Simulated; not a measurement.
# SiH4 (triplet): one geometry, many settings at distance Si1–H2 = 2.840 Å

What do other methods and options give for SiH4 (triplet) at this geometry, and how long do they take?

Computed with an electronic-structure code, Gaussian basis. Level: the settings change from run to run.

19 further runs of the same task are left out: 12 that didn't finish, 7 set aside as unsound or not needed.

### 1 The geometry

The geometry derives from a PBE0/def2-TZVP stationary point (not a proven minimum). One bond is set to the value named and the two fragments are kept rigid.

5 atoms, charge 0, spin multiplicity 3.

Atoms are counted from 1 here; the program's logs count them from 0.

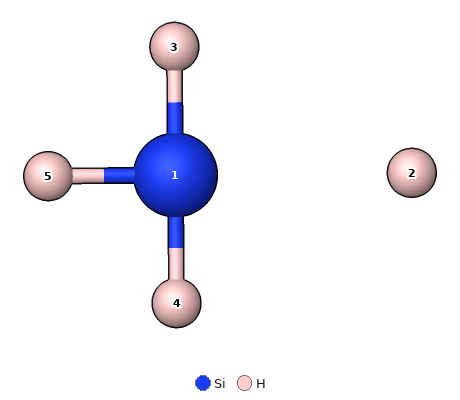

The structure; silicon blue, hydrogen pink; atoms are numbered from 1 in the order of the file.

### 2 CASSCF(4,3)/6-31G

in.yaml reads:

```yaml
crystal:
  periodic: [false, false, false]
  atoms:
    - {symbol: Si, position_ang: [0.000310, -0.029186, -0.028984]}
    - {symbol: H, position_ang: [-0.021093, 1.985920, 1.972138]}
    - {symbol: H, position_ang: [-0.016187, -1.106818, 1.056003]}
    - {symbol: H, position_ang: [0.016807, 1.048446, -1.113971]}
    - {symbol: H, position_ang: [0.011835, -1.114293, -1.106560]}
basis:
  gaussian: {orbitals: 6-31G}
magnetization: {spin_polarized: false, initial_magnetization: 2}
correlation: {active_space: {window: {electrons: 4, orbitals: 3}}}
scf: {lower_state_search: off}
output: {forces: true}
```

Run with:

```sh
$ dft run in.yaml --threads 1 --pin off --events-out ev --progress --plain --max-ram 2393MiB
```

The program printed:

```text
Functional definition: HF
  name "HF"
  cite "Fock, Z. Phys. 61, 126 (1930) doi:10.1007/BF01340294"
  parent pbe
  exchange = exact_x
  correlation = 0
these checks for a lower state are left out or cut short: stability, starts, cluster_reference, orbital_swaps, neighbouring_geometries, increment
268 factors; integrals over basis functions are off by at most 2.1e-4 eV
mean field evaluation 1: about -7917.2658 eV, gradient 8.6e0 eV
mean field evaluation 2: about -7917.2678 eV, gradient 8.6e0 eV
mean field evaluation 4: about -7918.3239 eV, gradient 7.8e-1 eV
mean field evaluation 8: about -7918.3326 eV, gradient 8.7e-5 eV
mean field -7918.33264377 eV, -290.9933574199 hartree, gradient 1.3e-6 eV, S^2 2.000000; 0 other end points of the search recorded, 0 dependent functions left out
reference -7918.33264377 eV, -290.9933574199 hartree; 10, 8 occupied and 11, 13 virtual orbitals, 268 factors
state -7918.33264377 eV, -290.9933574199 hartree
the calculation of the forces begins
Total energy: -7918.33264377 eV, -290.9933574199 hartree
Atom 0 at     0.000310    -0.029186    -0.028984 Å, force     0.027577    -2.596422    -2.578402 eV/Å
Atom 1 at    -0.021093     1.985920     1.972138 Å, force    -0.000828     0.077944     0.077403 eV/Å
Atom 2 at    -0.016187    -1.106818     1.056003 Å, force    -0.003325     1.867306     0.581115 eV/Å
Atom 3 at     0.016807     1.048446    -1.113971 Å, force    -0.022817     0.594000     1.863110 eV/Å
Atom 4 at     0.011835    -1.114293    -1.106560 Å, force    -0.000607     0.057172     0.056775 eV/Å
Dipole moment:    -0.002558     0.240820     0.239148 e Å
Checks for a lower state left out: stability, starts, cluster_reference, orbital_swaps, neighbouring_geometries, increment
```

It took 0.15 s on 1 thread of Arm Neoverse V1, shared host.

From the report: 9 determinants; active occupations 2.00, 1.00, 1.00. With so small a space the active step adds no correlation: the energy is the mean field's.

### 3 MRCISD+Q(relaxed)(6,4)/def2-mTZVP

in.yaml: that of step 2 with these lines changed.

```diff
@@ -9,6 +9,5 @@
 basis:
-  gaussian: {orbitals: 6-31G}
+  gaussian: {orbitals: def2-mTZVP}
 magnetization: {spin_polarized: false, initial_magnetization: 2}
-correlation: {active_space: {window: {electrons: 4, orbitals: 3}}}
-scf: {lower_state_search: off}
-output: {forces: true}
+correlation: {method: fic_mrcisd_q_relaxed, electrons: outside_noble_gas, active_space: {window: {electrons: 6, orbitals: 4}}}
+accuracy: high
```

Same command.

The program printed, cut to the lines that bear on the results:

```text
Functional definition: HF
  name "HF"
  cite "Fock, Z. Phys. 61, 126 (1930) doi:10.1007/BF01340294"
  parent pbe
[...]
640 factors; integrals over basis functions are off by at most 3.8e-9 eV
[...]
mean field -7919.59485497 eV, -291.0397428261 hartree, gradient 2.6e-8 eV, S^2 2.000000; 2 other end points of the search recorded, 0 dependent functions left out
reference -7919.59485497 eV, -291.0397428261 hartree; 10, 8 occupied and 24, 26 virtual orbitals, 640 factors
state -7919.59485497 eV, -291.0397428261 hartree
contracted CI cycle   1: correlation 0.00000000 eV, 0.0000000000 hartree, residual 1.18e1 eV
contracted CI cycle   2: correlation -2.65500748 eV, -0.0975697254 hartree, residual 2.63e0 eV
contracted CI cycle   3: correlation -2.81850162 eV, -0.1035780240 hartree, residual 8.09e-1 eV
contracted CI cycle   4: correlation -2.83344994 eV, -0.1041273645 hartree, residual 3.22e-1 eV
[...]
contracted CI cycle   8: correlation -2.83639757 eV, -0.1042356880 hartree, residual 8.56e-3 eV
contracted CI cycle   9: correlation -2.83639896 eV, -0.1042357392 hartree, residual 3.17e-3 eV
contracted CI cycle  10: correlation -2.83639914 eV, -0.1042357458 hartree, residual 1.02e-3 eV
contracted CI cycle  11: correlation -2.83639916 eV, -0.1042357464 hartree, residual 3.52e-4 eV
contracted CI cycle  12: correlation -2.83639916 eV, -0.1042357465 hartree, residual 1.09e-4 eV
contracted CI cycle  13: correlation -2.83639916 eV, -0.1042357465 hartree, residual 3.74e-5 eV
contracted CI cycle  14: correlation -2.83639916 eV, -0.1042357465 hartree, residual 1.20e-5 eV
contracted CI cycle  15: correlation -2.83639916 eV, -0.1042357465 hartree, residual 4.26e-6 eV
contracted CI cycle  16: correlation -2.83639916 eV, -0.1042357465 hartree, residual 1.86e-6 eV
state -7919.59485497 eV, -291.0397428261 hartree; corrected -7922.66922729 eV, -291.1527239248 hartree
WARN: 2 active orbitals are nearly empty or full. The corrections depend on them more than the energy does, and are more stable in an active space without them
Total energy: -7922.66922729 eV, -291.1527239248 hartree
```

Wall time 1.1 s (1 thread of Arm Neoverse V1, shared host).

From the report: 4 determinants; active occupations 2.00, 2.00, 1.00, 1.00. The report marks this result as in doubt.

### 4 MRCISD+Q(2,4)/6-31G

in.yaml: that of step 3 with these lines changed.

```diff
@@ -9,5 +9,5 @@
 basis:
-  gaussian: {orbitals: def2-mTZVP}
+  gaussian: {orbitals: 6-31G}
 magnetization: {spin_polarized: false, initial_magnetization: 2}
-correlation: {method: fic_mrcisd_q_relaxed, electrons: outside_noble_gas, active_space: {window: {electrons: 6, orbitals: 4}}}
-accuracy: high
+correlation: {method: fic_mrcisd_q, electrons: valence, active_space: {window: {electrons: 2, orbitals: 4}}}
+scf: {lower_state_search: off}
```

Same command.

The program printed, cut to the lines that bear on the results:

```text
Functional definition: HF
  name "HF"
  cite "Fock, Z. Phys. 61, 126 (1930) doi:10.1007/BF01340294"
  parent pbe
[...]
268 factors; integrals over basis functions are off by at most 2.1e-4 eV
[...]
mean field -7918.33264377 eV, -290.9933574199 hartree, gradient 1.3e-6 eV, S^2 2.000000; 0 other end points of the search recorded, 0 dependent functions left out
reference -7918.33264377 eV, -290.9933574199 hartree; 10, 8 occupied and 11, 13 virtual orbitals, 268 factors
state -7918.33391349 eV, -290.9934040813 hartree
contracted CI cycle   1: correlation 0.00000000 eV, 0.0000000000 hartree, residual 9.09e0 eV
contracted CI cycle   2: correlation -2.01874971 eV, -0.0741876836 hartree, residual 2.03e0 eV
contracted CI cycle   3: correlation -2.16171863 eV, -0.0794416945 hartree, residual 6.19e-1 eV
contracted CI cycle   4: correlation -2.17287291 eV, -0.0798516067 hartree, residual 2.28e-1 eV
contracted CI cycle   5: correlation -2.17459724 eV, -0.0799149747 hartree, residual 9.04e-2 eV
contracted CI cycle   6: correlation -2.17485530 eV, -0.0799244583 hartree, residual 3.37e-2 eV
contracted CI cycle   7: correlation -2.17489133 eV, -0.0799257820 hartree, residual 1.45e-2 eV
contracted CI cycle   8: correlation -2.17489728 eV, -0.0799260007 hartree, residual 6.11e-3 eV
contracted CI cycle   9: correlation -2.17489827 eV, -0.0799260371 hartree, residual 2.05e-3 eV
contracted CI cycle  10: correlation -2.17489836 eV, -0.0799260407 hartree, residual 7.47e-4 eV
state -7918.33391349 eV, -290.9934040813 hartree; corrected -7920.67925050 eV, -291.0795936267 hartree
WARN: 2 active orbitals are nearly empty or full. The corrections depend on them more than the energy does, and are more stable in an active space without them
Total energy: -7920.67925050 eV, -291.0795936267 hartree
Checks for a lower state left out: stability, starts, cluster_reference, orbital_swaps, neighbouring_geometries, increment
```

It took 0.6 s on 1 thread of Arm Neoverse V1, shared host.

From the report: 8 determinants; active occupations 1.00, 1.00, 0.00, 0.00. The report marks this result as in doubt.

### 5 CCSD/6-31G

in.yaml: that of step 4 with these lines changed.

```diff
@@ -11,3 +11,3 @@
 magnetization: {spin_polarized: false, initial_magnetization: 2}
-correlation: {method: fic_mrcisd_q, electrons: valence, active_space: {window: {electrons: 2, orbitals: 4}}}
-scf: {lower_state_search: off}
+hamiltonian: {xc: {name: B3LYP}, pseudopotentials: {relativity: scalar}}
+correlation: {method: ccsd, electrons: all}
```

The command is unchanged.

The program printed, cut to the lines that bear on the results:

```text
Functional definition: B3LYP
  name "B3LYP"
  cite "Stephens, Devlin, Chabalowski & Frisch, J. Phys. Chem. 98, 11623 (1994) doi:10.1021/j100096a001"
  cite "Becke, Phys. Rev. A 38, 3098 (1988) doi:10.1103/PhysRevA.38.3098"
  cite "Lee, Yang & Parr, Phys. Rev. B 37, 785 (1988) doi:10.1103/PhysRevB.37.785"
  cite "Vosko, Wilk & Nusair, Can. J. Phys. 58, 1200 (1980) doi:10.1139/p80-159"
[...]
271 factors; integrals over basis functions are off by at most 2.1e-4 eV
[...]
mean field -7951.06613551 eV, -292.1962910537 hartree, gradient 6.9e-6 eV, S^2 2.000000; 0 other end points of the search recorded, 0 dependent functions left out
reference -7932.95263718 eV, -291.5306322678 hartree; 10, 8 occupied and 11, 13 virtual orbitals, 271 factors
second order -1.66951740 eV of doubles, -0.19816364 eV of singles
cycle   1  -2.28597219 eV  change   -4.2e-1 eV  update   6.4e-2
[...]
cycle  12  -2.56040751 eV  change   -4.1e-6 eV  update   1.2e-5
Total energy: -7935.51304468 eV, -291.6247255082 hartree
Relativity: scalar
```

It took 0.87 s on 1 thread of Arm Neoverse V1, shared host.

From the report: correlation -2.5604 eV; T1 0.019; largest double amplitude 0.08. The orbitals are Kohn-Sham ones, so correlation energy and T1 don't compare with those on Hartree-Fock orbitals.

### 6 CCSD(T) on UHF/aug-cc-pVDZ

in.yaml: that of step 5 with these lines changed.

```diff
@@ -9,5 +9,4 @@
 basis:
-  gaussian: {orbitals: 6-31G}
-magnetization: {spin_polarized: false, initial_magnetization: 2}
-hamiltonian: {xc: {name: B3LYP}, pseudopotentials: {relativity: scalar}}
-correlation: {method: ccsd, electrons: all}
+  gaussian: {orbitals: aug-cc-pVDZ}
+magnetization: {spin_polarized: true, initial_magnetization: 2}
+correlation: {method: ccsd_t, electrons: outside_noble_gas}
```

Same command.

The program printed, cut to the lines that bear on the results:

```text
Functional definition: HF
  name "HF"
  cite "Fock, Z. Phys. 61, 126 (1930) doi:10.1007/BF01340294"
  parent pbe
[...]
612 factors; integrals over basis functions are off by at most 9.8e-4 eV
[...]
mean field -7919.85368641 eV, -291.0492547058 hartree, gradient 2.3e-6 eV, S^2 2.045237; 3 other end points of the search recorded, 0 dependent functions left out
determinant -7919.85368641 eV, -291.0492547058 hartree, with singles and doubles -7923.67361329 eV, -291.1896344297 hartree
determinant -7918.66976106 eV, -291.0057462518 hartree, with singles and doubles -7922.31986405 eV, -291.1398850625 hartree
5 core orbitals not correlated: weight in the atoms' cores, before any rotation towards them, 1.000 or more for the frozen orbitals, at most 0.000 for the correlated occupied ones
reference -7919.85368641 eV, -291.0492547058 hartree; 5, 3 occupied and 53, 55 virtual orbitals, 612 factors
second order -2.94634910 eV of doubles, -0.00000000 eV of singles
cycle   1  -3.79789760 eV  change   -1.3e-1 eV  update   1.8e-2
[...]
cycle  11  -3.81032480 eV  change    2.8e-6 eV  update   9.9e-6
perturbative correction -0.10825131 eV, -0.0039781623 hartree
Total energy: -7923.77226252 eV, -291.1932597217 hartree
```

Wall time 2.6 s (1 thread of Arm Neoverse V1, shared host).

From the report: ⟨S²⟩ of the determinant 2.045 (pure triplet: 2.00); correlation -3.9186 eV; T1 0.027; largest double amplitude 0.04.

### 7 CCSDT(Q)/B/6-31G*

in.yaml: that of step 6 with these lines changed.

```diff
@@ -9,4 +9,7 @@
 basis:
-  gaussian: {orbitals: aug-cc-pVDZ}
-magnetization: {spin_polarized: true, initial_magnetization: 2}
-correlation: {method: ccsd_t, electrons: outside_noble_gas}
+  gaussian: {orbitals: "6-31G*"}
+magnetization: {spin_polarized: false, initial_magnetization: 2}
+hamiltonian: {xc: {name: B3LYP}}
+correlation: {method: ccsdt_q_b, electrons: outside_noble_gas}
+accuracy: high
+output: {forces: true}
```

Same command.

The program printed, cut to the lines that bear on the results:

```text
Functional definition: B3LYP
  name "B3LYP"
  cite "Stephens, Devlin, Chabalowski & Frisch, J. Phys. Chem. 98, 11623 (1994) doi:10.1021/j100096a001"
  cite "Becke, Phys. Rev. A 38, 3098 (1988) doi:10.1103/PhysRevA.38.3098"
  cite "Lee, Yang & Parr, Phys. Rev. B 37, 785 (1988) doi:10.1103/PhysRevB.37.785"
  cite "Vosko, Wilk & Nusair, Can. J. Phys. 58, 1200 (1980) doi:10.1139/p80-159"
[...]
537 factors; integrals over basis functions are off by at most 3.4e-9 eV
[...]
mean field -7936.76872775 eV, -291.6708710096 hartree, gradient 9.1e-8 eV, S^2 2.000000; 2 other end points of the search recorded, 0 dependent functions left out
[...]
5 core orbitals not correlated: weight in the atoms' cores, before any rotation towards them, 1.000 or more for the frozen orbitals, at most 0.000 for the correlated occupied ones
reference -7918.84594769 eV, -291.0122209910 hartree; 5, 3 occupied and 17, 19 virtual orbitals, 537 factors
second order -2.28378973 eV of doubles, -0.19596571 eV of singles
cycle   1  -2.92495309 eV  change   -4.5e-1 eV  update   6.7e-2
[...]
cycle  32  -3.25870379 eV  change  -1.1e-10 eV  update  5.4e-10
perturbative correction -0.00143517 eV, -0.0000527417 hartree
[...]
Total energy: -7922.10608665 eV, -291.1320288881 hartree
Atom 0 at     0.000310    -0.029186    -0.028984 Å, force     0.024908    -2.345076    -2.328801 eV/Å
Atom 1 at    -0.021093     1.985920     1.972138 Å, force    -0.000594     0.055891     0.055503 eV/Å
Atom 2 at    -0.016187    -1.106818     1.056003 Å, force    -0.004559     1.485014     0.609827 eV/Å
Atom 3 at     0.016807     1.048446    -1.113971 Å, force    -0.017800     0.620083     1.480661 eV/Å
Atom 4 at     0.011835    -1.114293    -1.106560 Å, force    -0.001955     0.184087     0.182810 eV/Å
Dipole moment:    -0.002060     0.193931     0.192585 e Å
```

Run time: 26 s. Hardware: 1 thread of Arm Neoverse V1, shared host; peak memory 0.31 GiB.

From the report: correlation -3.2601 eV; T1 0.026; largest double amplitude 0.08. The orbitals are Kohn-Sham ones, so correlation energy and T1 don't compare with those on Hartree-Fock orbitals.

### 8 The runs in one table

Where basis and cores are those of an earlier FCI/6-31G run (-7920.6399 eV), and the state is the same kind, the miss against it is given. † marks a result that the program doubts.

```csv
level,correlated,functions,energy (eV),from FCI (meV),time
"CASSCF(4,3)/6-31G",,21,-7918.3326,2307.2,0.15 s
"MRCISD+Q(relaxed)(6,4)/def2-mTZVP †",outside noble gas,34,-7922.6692,,1.1 s
"MRCISD+Q(2,4)/6-31G †",valence,21,-7920.6793,,0.6 s
"CCSD/6-31G (on B3LYP orbitals, relativity set)",all,21,-7935.5130,,0.87 s
CCSD(T) on UHF/aug-cc-pVDZ,outside noble gas,63,-7923.7723,,2.6 s
CCSDT(Q)/B/6-31G* (on B3LYP orbitals),outside noble gas,27,-7922.1061,,26 s
```

### 9 Outcome

| quantity | value |
| --- | --- |
| runs | 6 |
| quickest | CASSCF(4,3)/6-31G, 0.15 s |
| slowest | CCSDT(Q)/B/6-31G* (on B3LYP orbitals), 26 s |

What this shows: Total energies in different bases, with other cores or another treatment of relativity can't be set against each other. CCSDT(Q)/B/6-31G* (on B3LYP orbitals) took 170 times as long as CASSCF(4,3)/6-31G; the jobs differ in more than the method. Hartree-Fock, CASSCF and CASCI lack dynamic correlation by design.
